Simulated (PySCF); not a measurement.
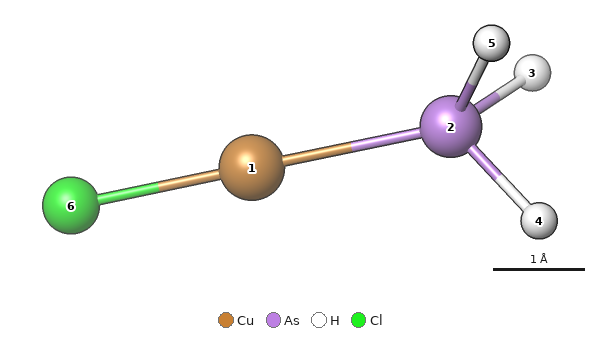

*The structure (ball-and-stick view, seen at a tilt; atoms are numbered from 1 in the order of the input). Sticks mark near contacts.*

Bond lengths as drawn: As–Cu 2.29 Å, As–H 1.48 Å and Cl–Cu 2.07 Å.

**Run report: CuAsH₃Cl, single-point calculation**

CuAsH₃Cl (Cu(AsH3)Cl), computed with wB97M-V/ma-def2-SVP, RKS (PySCF 2.14.0).

The geometry comes from this level: GFN2-xTB.

### What the program printed
```
PySCF version 2.14.0

[INPUT] num. atoms = 6
[INPUT] num. electrons = 82
[INPUT] charge = 0
[INPUT] spin (= nelec alpha-beta = 2S) = 0
[INPUT] symmetry False subgroup None
[INPUT] Mole.unit = angstrom
[INPUT] Symbol           X                Y                Z      unit          X                Y                Z       unit  Magmom
[INPUT]  1 Cu     0.005800000000   0.005960000000  -1.582840000000 AA    0.010960411522   0.011262767702  -2.991134099007 Bohr   0.0
[INPUT]  2 As     0.006570000000  -0.017690000000   0.703710000000 AA    0.012415500638  -0.033429255144   1.329819171118 Bohr   0.0
[INPUT]  3 H      0.782620000000  -0.979830000000   1.523450000000 AA    1.478937459607  -1.851610348633   2.878903264469 Bohr   0.0
[INPUT]  4 H     -1.229410000000  -0.206700000000   1.502430000000 AA   -2.323248194802  -0.390606389948   2.839181221330 Bohr   0.0
[INPUT]  5 H      0.445090000000   1.147910000000   1.509250000000 AA    0.841098200783   2.169235515649   2.852069153500 Bohr   0.0
[INPUT]  6 Cl    -0.010660000000   0.050350000000  -3.656010000000 AA   -0.020144480488   0.095147710372  -6.908857608671 Bohr   0.0

nuclear repulsion = 470.2923446517
number of shells = 42
number of NR pGTOs = 200
number of NR cGTOs = 92
basis = ma-def2-svp
ecp = {}

******** <class 'pyscf.dft.rks.RKS'> ********
method = RKS
initial guess = minao
damping factor = 0
level_shift factor = 0
DIIS = <class 'pyscf.scf.diis.CDIIS'>
diis_start_cycle = 1
diis_space = 8
diis_damp = 0
SCF conv_tol = 1e-10
SCF conv_tol_grad = None
SCF max_cycles = 50
direct_scf = True
direct_scf_tol = 1e-13
XC library pyscf.dft.libxc version 7.0.0
    S. Lehtola, C. Steigemann, M. J.T. Oliveira, and M. A.L. Marques.,  SoftwareX 7, 1–5 (2018)
XC functionals = wb97m-v
radial grids:
    Treutler-Ahlrichs [JCP 102, 346 (1995); DOI:10.1063/1.469408] (M4) radial grids

becke partition: Becke, JCP 88, 2547 (1988); DOI:10.1063/1.454033
pruning grids: <function nwchem_prune>
grids dens level: 4
symmetrized grids: False
atomic radii adjust function: <function treutler_atomic_radii_adjust>
** Following is NLC and NLC Grids **
NLC functional = wb97m-v
radial grids:
    Treutler-Ahlrichs [JCP 102, 346 (1995); DOI:10.1063/1.469408] (M4) radial grids

becke partition: Becke, JCP 88, 2547 (1988); DOI:10.1063/1.454033
pruning grids: <function nwchem_prune>
grids dens level: 1
symmetrized grids: False
atomic radii adjust function: <function treutler_atomic_radii_adjust>
small_rho_cutoff = 0
Set gradient conv threshold to 1e-05
Initial guess from minao.
tot grids = 136384
tot grids = 28504
init E= -4336.44223480055
  HOMO = -0.24320942886916  LUMO = -0.0219261190671669  gap/eV = 6.02143
cycle= 1 E= -4337.38103631386  delta_E= -0.939  |g|= 1.09  |ddm|= 2.45
  HOMO = -0.286298558732359  LUMO = -0.0274402694642437  gap/eV = 7.04389
cycle= 2 E= -4337.25745256781  delta_E= 0.124  |g|= 1.39  |ddm|= 2.21
  HOMO = -0.318553974052085  LUMO = -0.0141893796239358  gap/eV = 8.28218
cycle= 3 E= -4337.55397361919  delta_E= -0.297  |g|= 0.143  |ddm|= 1.28
  HOMO = -0.343654644646798  LUMO = -0.00966229780683481  gap/eV = 9.08839
cycle= 4 E= -4337.55698061395  delta_E= -0.00301  |g|= 0.0341  |ddm|= 0.156
  HOMO = -0.344743739822629  LUMO = -0.00819002132194457  gap/eV = 9.15809
cycle= 5 E= -4337.5572571176  delta_E= -0.000277  |g|= 0.00558  |ddm|= 0.0631
  HOMO = -0.343914421264168  LUMO = -0.0081721165669566  gap/eV = 9.13601
cycle= 6 E= -4337.55727797739  delta_E= -2.09e-05  |g|= 0.00241  |ddm|= 0.0184
  HOMO = -0.344342404223702  LUMO = -0.00814174264489731  gap/eV = 9.14849
cycle= 7 E= -4337.55728204528  delta_E= -4.07e-06  |g|= 0.00075  |ddm|= 0.0094
  HOMO = -0.344301924687051  LUMO = -0.00812391117976796  gap/eV = 9.14787
cycle= 8 E= -4337.55728245603  delta_E= -4.11e-07  |g|= 0.000221  |ddm|= 0.00304
  HOMO = -0.344321453574063  LUMO = -0.00812862137254466  gap/eV = 9.14827
cycle= 9 E= -4337.55728248627  delta_E= -3.02e-08  |g|= 6.75e-05  |ddm|= 0.000779
  HOMO = -0.344328077501328  LUMO = -0.00812813778199439  gap/eV = 9.14847
cycle= 10 E= -4337.55728248809  delta_E= -1.82e-09  |g|= 1.08e-05  |ddm|= 0.000152
  HOMO = -0.344328540682439  LUMO = -0.00812772148387975  gap/eV = 9.14849
cycle= 11 E= -4337.55728248819  delta_E= -1e-10  |g|= 4.04e-06  |ddm|= 4.82e-05
  HOMO = -0.344328686254749  LUMO = -0.00812769848700956  gap/eV = 9.14849
cycle= 12 E= -4337.55728248824  delta_E= -5.18e-11  |g|= 2.25e-06  |ddm|= 2.06e-05
  HOMO = -0.344328978467693  LUMO = -0.00812763537450945  gap/eV = 9.14850
```

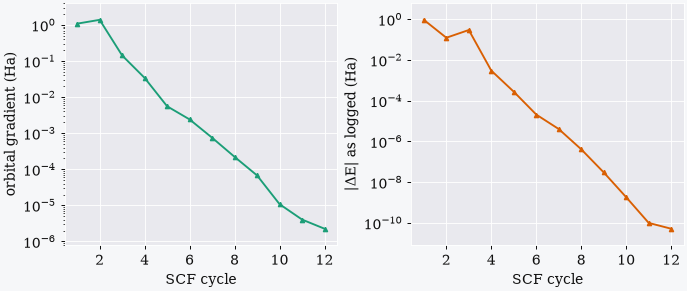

*Convergence of the self-consistent field: orbital gradient and size of the energy change against the SCF cycle.*

The residual falls almost steadily, with no more than small rises.

```
Extra cycle  E= -4337.5572824882  delta_E= 4.09e-11  |g|= 2.77e-06  |ddm|= 7.69e-06
converged SCF energy = -4337.5572824882
Final energy -4337.557282488197
```

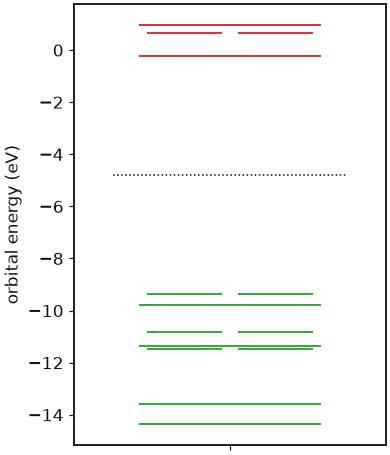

*Orbital energies near the frontier; the dotted line parts filled from empty levels, and levels within 0.02 eV of each other stand side by side.*

Highest filled −9.37 eV, lowest empty −0.22 eV, 9.15 eV apart.

The run was set up as follows.

### Input file (run.py)
```python
# Cu(AsH3)Cl
from pyscf import gto, dft

molecule = gto.M(
    atom='''
Cu     0.005800     0.005960    -1.582840
As     0.006570    -0.017690     0.703710
H      0.782620    -0.979830     1.523450
H     -1.229410    -0.206700     1.502430
H      0.445090     1.147910     1.509250
Cl    -0.010660     0.050350    -3.656010
''',
    verbose=4,
    spin=0,
    max_memory=1860,
    charge=0,
    basis='ma-def2-svp',
)

myscf = dft.RKS(molecule)
myscf.xc = 'wb97m-v'
myscf.grids.level = 4
myscf.nlcgrids.level = 1
myscf.conv_tol = 1e-10
myscf.kernel()
if not myscf.converged:
    myscf = myscf.newton().run(myscf.mo_coeff, myscf.mo_occ)

e_tot = myscf.e_tot
print('Final energy', e_tot)
```

Run as:
```bash
OMP_NUM_THREADS=1 python run.py
```

### Summary

```tsv
quantity	value
outcome	converged
total energy	−4337.557282 hartree
basis functions	92
HOMO	−9.37 eV
LUMO	−0.22 eV
dipole moment	8.07 D
hardware	1 thread of Arm Neoverse V1, 24 GiB of memory available, shared host
wall time	89 s
peak memory	0.49 GiB
```
